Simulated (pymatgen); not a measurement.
# Simulated X-ray powder pattern of Fe₃PO₇

Fe₃PO₇ is trigonal, space group R3m (No. 160). The X-ray powder pattern was calculated from the crystal structure from 0° to 19° for X-rays of 0.4959 Å (kinematic theory, neutral, spherical atoms, the atoms at rest). Lines under 0.5 % of the strongest are left out.

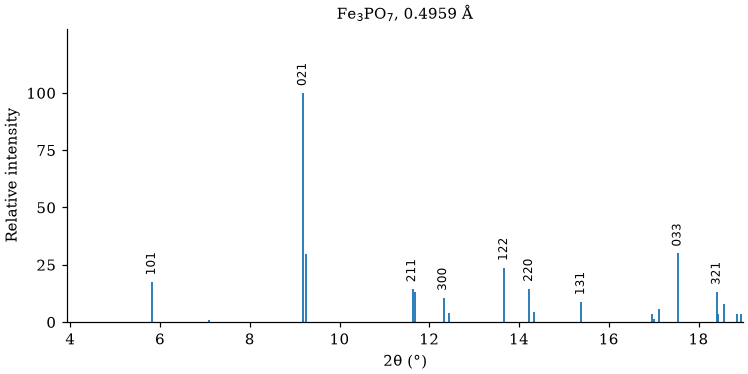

## Read from the plot

1. What d belongs to the highest line, at 2θ = 9.19°?
2. Where would the line at 17.54° stand with Mo Kα radiation (0.71073 Å)?
3. (220) stands at 14.23° and (003) at 12.45°. What are a and c of this trigonal cell?

## Answers

1. d = λ / (2 sin θ) = 0.4959 / (2 × sin 4.595°) = 3.095 Å; the planes are (021).
2. The spacing stays at 1.626 Å, so sin θ = 0.71073 / (2 × 1.626) = 0.2186 and 2θ = 25.2°.
3. (220) gives a = d√(4(h² + hk + k²)/3) = 2.002 × 4.000 = 8.01 Å; (003) gives c = 3d = 3 × 2.288 = 6.86 Å.

Cost of the run (pymatgen, X-ray powder pattern, Fe3PO7): 1.5 s of wall time on 1 thread of Arm Neoverse V1, shared host.
